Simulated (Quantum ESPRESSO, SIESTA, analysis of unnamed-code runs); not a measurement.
# Levels of V_Cl in RbCl (Fm-3m), rung by rung (SIESTA), part 2 of 5

We place the charge-transition levels of V_Cl in RbCl (Fm-3m) with atom-centred orbitals, then repeat the energies at other levels of method to see what holds. Model: a cell of 72 host atoms with 1 Cl taken out.

SIESTA 5.4.2; SIESTA numerical-orbital DFT, PBEsol, DZP basis, PseudoDojo 0.4.1 potentials converted to PSML; charged supercells in a uniform background, point-charge correction with alignment at far sites.

So far. Step 2 (Band edges): The gap at this level is 4.64 eV.

## Step 3: Relaxing each charge state

Level of this step: SIESTA numerical-orbital DFT, PBEsol, DZP basis, PseudoDojo 0.4.1 potentials converted to PSML; relaxation of all atoms of a defect supercell (SIESTA).

Each state starts from the atoms near the defect displaced at random, so that no symmetry of the ideal site is imposed. An odd electron count needs spin polarisation, and the total moment is held fixed to keep the state apart from its neighbours in spin. Basis functions without a nucleus stand at the vacant site, for electrons that may collect there. Charge 0 is shown in full.

defect.fdf

```
SystemName                      Rb36Cl35
SystemLabel                     defect
NumberOfSpecies                 3
NumberOfAtoms                   72
%block ChemicalSpeciesLabel
  1   37 Rb
  2   17 Cl
  3  -17 Cl_ghost
%endblock ChemicalSpeciesLabel
LatticeConstant                 1.0 Ang
%block LatticeVectors
     0.000399000     9.958464000     9.958464000
     9.958464000     0.000399000     9.958464000
    13.277952000    13.277952000     0.000532000
%endblock LatticeVectors
AtomicCoordinatesFormat         Fractional
%block AtomicCoordinatesAndAtomicSpecies
     0.000000000     0.000000000     0.000000000  1
     0.166666642     0.166666642     0.124999981  2
     0.000000000     0.000000000     0.250000000  1
     0.166666642     0.166666642     0.374999981  2
     0.000000000     0.000000000     0.500000000  1
     0.166666642     0.166666642     0.624999981  2
     0.000000000     0.000000000     0.750000000  1
     0.166666642     0.166666642     0.874999981  2
     0.000000000     0.333333333     0.000000000  1
     0.166666642     0.499999975     0.124999981  2
     0.000000000     0.333333333     0.250000000  1
     0.166666642     0.499999975     0.374999981  2
     0.000000000     0.333333333     0.500000000  1
     0.166666642     0.499999975     0.624999981  2
     0.000000000     0.333333333     0.750000000  1
     0.166666642     0.499999975     0.874999981  2
     0.000000000     0.666666667     0.000000000  1
     0.166666642     0.833333308     0.124999981  2
     0.000000000     0.666666667     0.250000000  1
     0.166666642     0.833333308     0.374999981  2
     0.000000000     0.666666667     0.500000000  1
     0.166666642     0.833333308     0.624999981  2
     0.000000000     0.666666667     0.750000000  1
     0.166666642     0.833333308     0.874999981  2
     0.333333333     0.000000000     0.000000000  1
     0.499999975     0.166666642     0.124999981  2
     0.333333333     0.000000000     0.250000000  1
     0.499999975     0.166666642     0.374999981  2
     0.333333333     0.000000000     0.500000000  1
     0.499999975     0.166666642     0.624999981  2
     0.333333333     0.000000000     0.750000000  1
     0.499999975     0.166666642     0.874999981  2
     0.333333333     0.333333333     0.000000000  1
     0.499999975     0.499999975     0.124999981  2
     0.333333333     0.333333333     0.250000000  1
     0.499999975     0.499999975     0.374999981  2
     0.333333333     0.333333333     0.500000000  1
     0.333341215     0.333010453     0.752772703  1
     0.499999975     0.499999975     0.874999981  2
     0.333333333     0.666666667     0.000000000  1
     0.499999975     0.833333308     0.124999981  2
     0.333333333     0.666666667     0.250000000  1
     0.499999975     0.833333308     0.374999981  2
     0.336383600     0.663558482     0.498696545  1
     0.499999975     0.833333308     0.624999981  2
     0.334518104     0.663666802     0.752604553  1
     0.499999975     0.833333308     0.874999981  2
     0.666666667     0.000000000     0.000000000  1
     0.833333308     0.166666642     0.124999981  2
     0.666666667     0.000000000     0.250000000  1
     0.833333308     0.166666642     0.374999981  2
     0.666666667     0.000000000     0.500000000  1
     0.833333308     0.166666642     0.624999981  2
     0.666666667     0.000000000     0.750000000  1
     0.833333308     0.166666642     0.874999981  2
     0.666666667     0.333333333     0.000000000  1
     0.833333308     0.499999975     0.124999981  2
     0.666666667     0.333333333     0.250000000  1
     0.833333308     0.499999975     0.374999981  2
     0.663740754     0.334403677     0.502664668  1
     0.833333308     0.499999975     0.624999981  2
     0.666220183     0.330164782     0.752896125  1
     0.833333308     0.499999975     0.874999981  2
     0.666666667     0.666666667     0.000000000  1
     0.833333308     0.833333308     0.124999981  2
     0.666666667     0.666666667     0.250000000  1
     0.833333308     0.833333308     0.374999981  2
     0.665848514     0.666774988     0.497653236  1
     0.833333308     0.833333308     0.624999981  2
     0.666666667     0.666666667     0.750000000  1
     0.833333308     0.833333308     0.874999981  2
     0.499999975     0.499999975     0.624999981  3
%endblock AtomicCoordinatesAndAtomicSpecies
%block kgrid.MonkhorstPack
    1   0   0  0.25
    0   1   0  0.25
    0   0   1  0.25
%endblock kgrid.MonkhorstPack
XC.Functional                   GGA
XC.Authors                      PBEsol
PAO.BasisSize                   DZP
PAO.EnergyShift                 0.005 Ry
Mesh.Cutoff                     300 Ry
Spin                            polarized
%block DM.InitSpin
    38   0.200
    44   0.200
    46   0.200
    60   0.200
    68   0.200
%endblock DM.InitSpin
Spin.Fix                        true
Spin.Total                      1.0
OccupationFunction              FD
ElectronicTemperature           0.01 eV
MaxSCFIterations                150
SCF.MustConverge                true
SCF.Mixer.Method                Pulay
SCF.Mixer.Weight                0.1
SCF.Mixer.History               10
SCF.DM.Tolerance                3.0e-4
SCF.H.Tolerance                 3.0e-3 eV
WriteForces                     true
Charge.Mulliken                 end
SaveRho                         true
SaveElectrostaticPotential      true
Charge.Hirshfeld                end
Charge.Voronoi                  end
MD.TypeOfRun                    Broyden
MD.Steps                        90
MD.MaxForceTol                  0.04 eV/Ang
MD.MaxDispl                     0.15 Ang
WriteCoorStep                   true
AtomCoorFormatOut               Fractional
%block Geometry.Constraints
  atom [72]
%endblock Geometry.Constraints
```

Launch:

```console
OMP_NUM_THREADS=1 siesta defect.fdf > defect.out
```

Log:

```text
Version         : 5.4.2

                           ***********************
                           *  WELCOME TO SIESTA  *
                           ***********************

[...]
reinit: Reading from file defect.fdf

reinit: -----------------------------------------------------------------------
reinit: System Name: Rb36Cl35
reinit: -----------------------------------------------------------------------
reinit: System Label: defect
reinit: -----------------------------------------------------------------------

[...]
initatom: Reading input for the pseudopotentials and atomic orbitals ----------
Species number:   1 Atomic number:   37 Label: Rb
Species number:   2 Atomic number:   17 Label: Cl
Species number:   3 Atomic number:  -17 Label: Cl_ghost (floating PAOs)

[... pseudopotential checks and orbital generation ...]

prinput: Basis input

PAO.BasisType split

%block ChemicalSpeciesLabel
    1   37 Rb                      # Species index, atomic number, species label
    2   17 Cl                      # Species index, atomic number, species label
    3  -17 Cl_ghost                # Species index, atomic number, species label
%endblock ChemicalSpeciesLabel

%block PAO.Basis                 # Define Basis set
# WARNING: This information might be incomplete!
Rb                    4                    # Species label, number of l-shells
 n=4   0   1                         # n, l, Nzeta
   4.008
   1.000
 n=5   0   2                         # n, l, Nzeta
  11.245      8.471
   1.000      1.000
 n=4   1   1                         # n, l, Nzeta
   4.868
   1.000
 n=5   1   1                         # n, l, Nzeta
  11.245
   1.000
Cl                    2                    # Species label, number of l-shells
 n=3   0   2                         # n, l, Nzeta
   4.413      2.893
   1.000      1.000
 n=3   1   2 P   1                   # n, l, Nzeta, Polarization, NzetaPol
   5.490      3.619
   1.000      1.000
Cl_ghost              2                    # Species label, number of l-shells
 n=3   0   2                         # n, l, Nzeta
   4.413      2.893
   1.000      1.000
 n=3   1   2 P   1                   # n, l, Nzeta, Polarization, NzetaPol
   5.490      3.619
   1.000      1.000
%endblock PAO.Basis

prinput: ----------------------------------------------------------------------

coor:   Atomic-coordinates input format  =     Fractional

[...]
siesta: System type = bulk

initatomlists: Number of atoms, orbitals, and projectors:     72   792  1278

[... echo of the settings ...]

siesta: k-grid: Number of k-points = 1
siesta: k-points from Monkhorst-Pack grid
siesta: k-cutoff (effective) =     7.041 Ang
siesta: k-point supercell and displacements
siesta: k-grid:     1     0     0      0.250
siesta: k-grid:     0     1     0      0.250
siesta: k-grid:     0     0     1      0.250

diag: Algorithm                                     = D&C
diag: Absolute tolerance                            =  0.100E-15
diag: Orthogonalization factor                      =  0.100E-05

superc: Internal auxiliary supercell:     3 x     3 x     3  =      27
superc: Number of atoms, orbitals, and projectors:   1944  21384  34506

siesta: Constraint (1): pos
  [ 72 ]

                     ====================================
                        Begin Broyden opt. move =      0
                     ====================================

[...]
superc: Internal auxiliary supercell:     3 x     3 x     3  =      27
superc: Number of atoms, orbitals, and projectors:   1944  21384  34506

outcell: Unit cell vectors (Ang):
        0.000399    9.958464    9.958464
        9.958464    0.000399    9.958464
       13.277952   13.277952    0.000532

outcell: Cell vector modules (Ang)   :   14.083395   14.083395   18.777860
outcell: Cell angles (23,13,12) (deg):     59.9973     59.9973     59.9973
outcell: Cell volume (Ang**3)        :   2633.4174
[...]
Initializing Density Matrix...

[...]
DM filled with atomic data (user-defined):

InitMesh: MESH = 120 x 120 x 160 = 2304000
InitMesh: Mesh cutoff (required, used) =   300.000   300.970 Ry

[...]
iscf     Eharris(eV)        E_KS(eV)     FreeEng(eV)     dDmax     Ef_up Ef_dn(eV) dHmax(eV)
   scf:    1   -42199.598630   -42170.130382   -42170.130382  0.256884 -3.181820 -3.917123  3.306376
[...]
scf:    2   -42177.582522   -42173.974261   -42173.974261  0.031086 -3.171044 -3.715694  2.494432
[...]
scf:    3   -42184.034433   -42180.452494   -42180.452494  0.144529 -3.010693 -3.925714  1.929387
[...]
scf:    4   -42180.694561   -42180.583838   -42180.583838  0.011137 -3.184355 -3.913935  1.497849
[...]
scf:    5   -42180.709454   -42180.662297   -42180.662297  0.012792 -3.070247 -3.798611  0.264271
[...]
scf:    6   -42180.686477   -42180.676497   -42180.676497  0.005363 -3.495001 -3.483938  0.071774
[...]
scf:    7   -42180.677555   -42180.678210   -42180.678210  0.002221 -3.501264 -3.490229  0.174411
[...]
scf:    8   -42180.679602   -42180.679110   -42180.679110  0.001781 -3.469275 -3.458246  0.006132
[...]
scf:    9   -42180.679127   -42180.679123   -42180.679123  0.000251 -3.469734 -3.458706  0.003237
[...]
scf:   10   -42180.679125   -42180.679126   -42180.679126  0.000211 -3.468708 -3.457689  0.004334
[...]
scf:    1   -42180.481243   -42180.711215   -42180.711215  0.005821 -3.048674 -3.777598  0.045206
[...]
scf:    2   -42180.709469   -42180.710893   -42180.710893  0.001406 -3.425541 -3.415476  0.045154
[...]
scf:    3   -42180.711822   -42180.711541   -42180.711541  0.000804 -3.419865 -3.409703  0.012127
[...]
scf:    4   -42180.711547   -42180.711544   -42180.711544  0.000170 -3.419563 -3.409452  0.008927
[...]
scf:    5   -42180.711545   -42180.711545   -42180.711545  0.000077 -3.419928 -3.409862  0.000639
     spin moment: {S} , |S| = {        0.0        0.0    1.00000 }     1.00000

SCF Convergence by DM+H criterion
[...]
SCF cycle converged after 5 iterations

[...]
siesta: E_KS(eV) =           -42180.7115

siesta: Atomic forces (eV/Ang):
     1    0.007208    0.010373   -0.006308
     2    0.000783    0.000130    0.004619
     3   -0.005826   -0.004235    0.000533
     4   -0.002722   -0.001513    0.000757
     5   -0.000208   -0.000590   -0.003454
     6   -0.002089    0.000842   -0.000620
     7    0.004246    0.000508    0.001486
     8    0.000962    0.001679   -0.012850
     9   -0.002462    0.001004   -0.002578
    10   -0.003650    0.001444   -0.000444
[...]
68   -0.003410   -0.003741    0.007344
    69    0.001917    0.002189   -0.002163
    70    0.000822    0.000248    0.001965
    71    0.001040    0.002795   -0.003037
    72   -0.000201   -0.000154   -0.000008
   Tot    0.000369    0.002355   -0.002622
   Max    0.021103
   Res    0.004046    sqrt( Sum f_i^2 / 3N )
   Max    0.021103    constrained

Stress tensor Voigt[x,y,z,yz,xz,xy] (kbar):       -0.40       -0.43       -0.52       -0.13       -0.14        0.11
[...]
outcoor: Relaxed atomic coordinates (fractional):
    0.00003296   -0.00015310    0.00019179   1       1  Rb
    0.16647623    0.16654702    0.12505167   2       2  Cl
   -0.00004438    0.00014726    0.25001350   1       3  Rb
    0.16661408    0.16664194    0.37504211   2       4  Cl
    0.00020875   -0.00005366    0.50000629   1       5  Rb
    0.16654890    0.16661967    0.62513223   2       6  Cl
    0.00030259   -0.00042790    0.75005641   1       7  Rb
    0.16615677    0.16618728    0.87545507   2       8  Cl
   -0.00035655    0.33337576    0.00024014   1       9  Rb
    0.16654261    0.50012736    0.12508481   2      10  Cl
    0.00006577    0.33331707    0.24987372   1      11  Rb
    0.16656264    0.50013385    0.37507556   2      12  Cl
   -0.00007125    0.33337855    0.49993800   1      13  Rb
    0.16727211    0.49964778    0.62517164   2      14  Cl
   -0.00003416    0.33334353    0.75003786   1      15  Rb
    0.16674941    0.50000185    0.87520807   2      16  Cl
   -0.00038857    0.66673905    0.00029958   1      17  Rb
    0.16648895    0.83339222    0.12510965   2      18  Cl
    0.00022079    0.66651666    0.24982948   1      19  Rb
    0.16633280    0.83345439    0.37479132   2      20  Cl
[...]
0.66942515    0.33023579    0.75247487   1      62  Rb
    0.83346026    0.49994039    0.87488464   2      63  Cl
    0.66666871    0.66668691   -0.00001507   1      64  Rb
    0.83343516    0.83332827    0.12513852   2      65  Cl
    0.66682466    0.66660410    0.24969791   1      66  Rb
    0.83367157    0.83366825    0.37468627   2      67  Cl
    0.66894654    0.66902586    0.49815390   1      68  Rb
    0.83345161    0.83333506    0.62480716   2      69  Cl
    0.66668677    0.66654474    0.75005074   1      70  Rb
    0.83341784    0.83338623    0.87496094   2      71  Cl
    0.49999997    0.49999997    0.62499998   3      72  Cl_ghost

[...]
siesta: Final energy (eV):
siesta:  Band Struct. =   -8830.277495
siesta:       Kinetic =   12430.285491
siesta:       Hartree =    7987.137415
[...]
siesta:         Exch. =  -10208.671575
siesta:         Corr. =    -912.802809
[...]
siesta:   Exch.-corr. =  -11121.474383
siesta:  Ion-electron =  -28337.780690
siesta:       Ion-ion =  -23138.879377
[...]
siesta:         Total =  -42180.711545
siesta:      Fermi_up =      -3.419928
siesta:      Fermi_dn =      -3.409862

siesta: Stress tensor (static) (eV/Ang**3):
siesta:    -0.000250    0.000071   -0.000085
siesta:     0.000071   -0.000270   -0.000083
siesta:    -0.000085   -0.000083   -0.000325

siesta: Cell volume =       2633.417418 Ang**3

siesta: Pressure (static):
siesta:                Solid            Molecule  Units
siesta:           0.00000307          0.00000203  Ry/Bohr**3
siesta:           0.00028149          0.00018634  eV/Ang**3
siesta:           0.45099920          0.29855390  kBar

[...]
mulliken: Qtot =      285.000

[...]
mulliken: Qtot =      284.000

Mulliken Atomic Populations:
Atom #   charge [q] valence [e]      Sz [e]  Species
     1     0.434123    8.565877   -0.004864  Rb
     2    -0.430831    7.430831   -0.000027  Cl
     3     0.434113    8.565887   -0.004898  Rb
     4    -0.430037    7.430037   -0.000046  Cl
     5     0.411054    8.588946    0.027392  Rb
     6    -0.429654    7.429654    0.000092  Cl
     7     0.411427    8.588573    0.027341  Rb
     8    -0.432826    7.432826    0.000599  Cl
     9     0.423064    8.576936    0.011319  Rb
    10    -0.430643    7.430643   -0.000038  Cl
    11     0.421231    8.578769    0.013630  Rb
    12    -0.430064    7.430064    0.000106  Cl
    13     0.463472    8.536528   -0.048271  Rb
    14    -0.423950    7.423950    0.002456  Cl
    15     0.414550    8.585450    0.023229  Rb
    16    -0.423940    7.423940    0.002162  Cl
    17     0.421251    8.578749    0.013555  Rb
    18    -0.431116    7.431116    0.000044  Cl
    19     0.422845    8.577155    0.011311  Rb
    20    -0.432299    7.432299    0.000450  Cl
[...]
62     0.341578    8.658422    0.177493  Rb
    63    -0.430367    7.430367    0.000106  Cl
    64     0.431498    8.568502    0.000134  Rb
    65    -0.430999    7.430999   -0.000027  Cl
    66     0.460587    8.539413   -0.043906  Rb
    67    -0.432184    7.432184    0.000595  Cl
    68     0.350420    8.649580    0.156341  Rb
    69    -0.429527    7.429527    0.000092  Cl
    70     0.458892    8.541108   -0.042764  Rb
    71    -0.430261    7.430261   -0.000047  Cl
    72     6.975372    0.024628    0.017153  Cl_ghost
 Total     7.000000                1.000000

[...]
Job completed
```

The steps and moves of this run count from the displaced start.

The steps of the relaxation:

| step | energy less that of the first step (eV) | largest force (eV/Å) |
| --- | --- | --- |
| 0 | 0.0000 | 0.1632 |
| 1 | -0.0030 | 0.1568 |
| 2 | -0.0281 | 0.0569 |
| 3 | -0.0283 | 0.0636 |
| 4 | -0.0324 | 0.0214 |

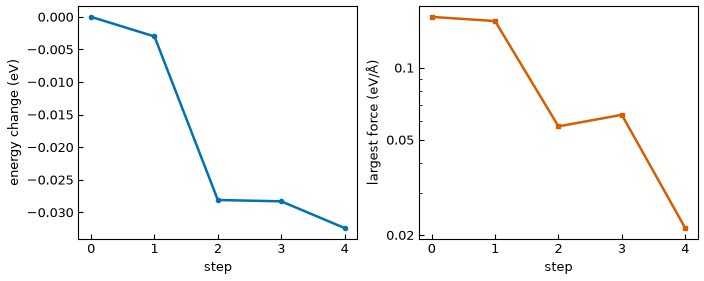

Energy and largest force along the relaxation.

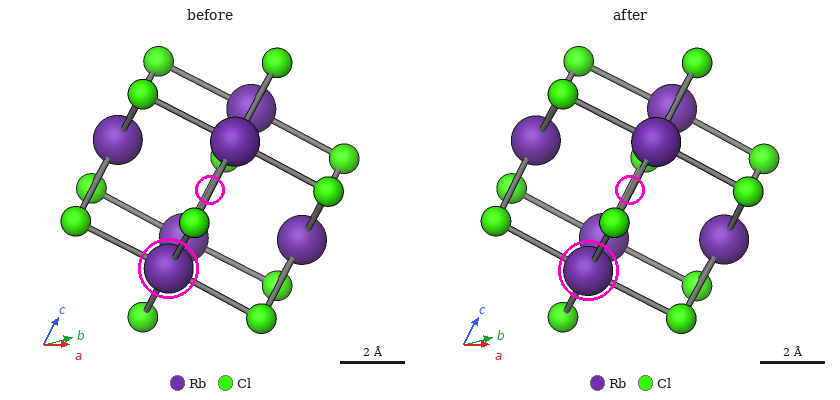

Before and after: the atoms that start within 5 Å of the centre. Rb60, which moves most, is ringed if it is among them. A ring with no atom in it marks the empty centre.

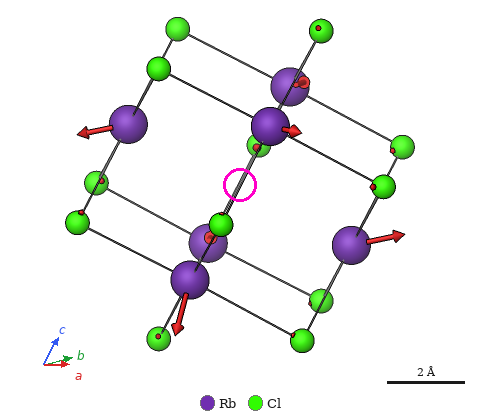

Displacements in the relaxation near the centre, exaggerated; the longest in the cell stands for 0.09 Å. A ring marks the centre wherever it is empty.

The atoms that moved most (Å):

| atom | dx | dy | dz | length |
| --- | --- | --- | --- | --- |
| Rb60 | -0.085 | -0.004 | 0.017 | 0.086 |
| Rb44 | 0.046 | -0.059 | 0.000 | 0.075 |
| Rb68 | 0.029 | 0.037 | 0.053 | 0.071 |
| Rb38 | -0.029 | -0.032 | -0.050 | 0.066 |
| Rb46 | 0.044 | -0.041 | 0.016 | 0.062 |
| Rb62 | -0.005 | 0.026 | 0.033 | 0.042 |
| Cl55 | -0.001 | 0.017 | 0.000 | 0.017 |
| Cl22 | -0.010 | 0.010 | -0.001 | 0.015 |

The atoms nearest to the centre after the run:

| atom | distance (Å) |
| --- | --- |
| Rb60 | 3.358 |
| Rb44 | 3.366 |
| Rb68 | 3.366 |
| Rb46 | 3.368 |
| Rb38 | 3.373 |
| Rb62 | 3.380 |
| Cl22 | 4.680 |
| Cl61 | 4.683 |
| Cl45 | 4.685 |
| Cl14 | 4.687 |
| Cl30 | 4.688 |
| Cl59 | 4.688 |
| Cl53 | 4.692 |
| Cl36 | 4.692 |
| Cl43 | 4.692 |
| Cl16 | 4.696 |

Energies on the run's own zero. States near gap, by row:

| spin | k | band | energy (eV) | filled by count |
| --- | --- | --- | --- | --- |
| up | 0 | 281 | -7.696 | 1 |
| up | 0 | 282 | -7.678 | 1 |
| up | 0 | 283 | -7.629 | 1 |
| up | 0 | 284 | -7.626 | 1 |
| up | 0 | 285 | -3.651 | 1 |
| up | 0 | 286 | -2.601 | 0 |
| up | 0 | 287 | -1.864 | 0 |
| up | 0 | 288 | -1.804 | 0 |
| up | 0 | 289 | -1.611 | 0 |
| down | 0 | 280 | -7.697 | 1 |
| down | 0 | 281 | -7.695 | 1 |
| down | 0 | 282 | -7.676 | 1 |
| down | 0 | 283 | -7.628 | 1 |
| down | 0 | 284 | -7.624 | 1 |
| down | 0 | 285 | -3.157 | 0 |
| down | 0 | 286 | -2.407 | 0 |
| down | 0 | 287 | -1.815 | 0 |
| down | 0 | 288 | -1.726 | 0 |

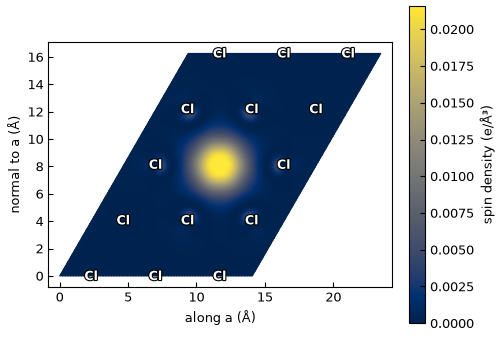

Spin density in the ac plane at fractional y = 0.500, through the centre, with atoms of Cl within 0.45 Å of it.

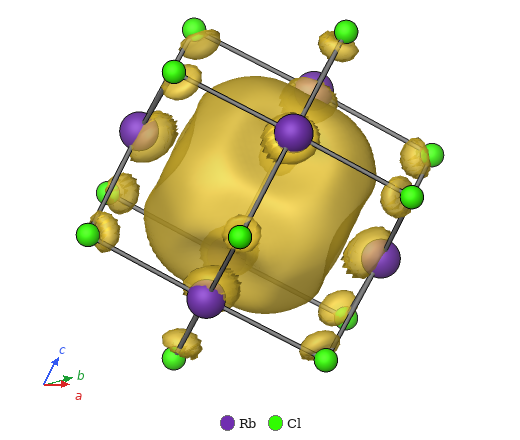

Surface of spin density = 0.0024 e/Å³, which holds about 70 % of the integral of its size. Atoms within 5.5 Å of the centre are drawn.

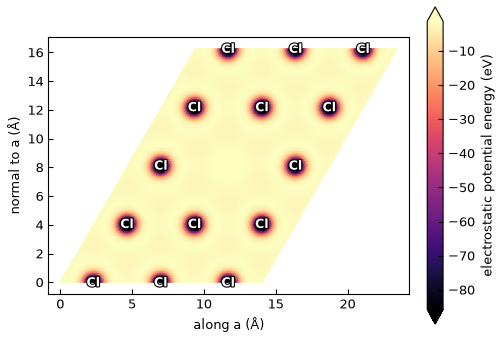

Electrostatic potential energy in the ac plane at fractional y = 0.500, through the centre, with atoms of Cl within 0.45 Å of it. With pseudopotentials it is smooth inside the atoms' cores, unlike the true potential.

The states that were run, at one point at (¼, ¼, ¼), on 1 MPI rank of Arm Neoverse V1, shared host:

| charge | moment (μB) | outcome | structures computed | largest displacement of a host atom from its site (Å) | lowest empty less highest filled level (eV) |
| --- | --- | --- | --- | --- | --- |
| −1 | 0 | converged | 3 | 0.04 | 0.75 |
| +1 | 0 | converged | 7 | 0.23 | 4.30 |
| 0 | 1 | converged | 5 | 0.06 | 0.49 |

Against the host's sites the lattice moves most at charge +1 (0.23 Å); the smallest move among the states is 0.04 Å.

(Continued in part 3 of 5.)

[Logs are printed without paths, hosts, clocks, repeated set-up lines and the standing remarks that a program may print on its own settings, such as how far it seeks lower states.]

[Hosts, paths, dates, database ids (printed as entryN), source tags and the programs' standing remarks are cut or masked in the printed files.]

[For some hosts the program warned that the k-mesh of the response run may be too coarse for force constants and the static dielectric constant; such warnings are not shown here.]

[Charge tables in the logs are Mulliken or Hirshfeld populations, whose sizes and signs can differ; where basis functions stand at a vacancy, SIESTA counts their charge against the missing atom's valence.]

[In relaxation paths of CP2K, step 0 can be the structure after the first move, since the trajectory file begins there, and the last row can be the final structure solved once more.]

[This study's Quantum ESPRESSO runs used version 7.5.]
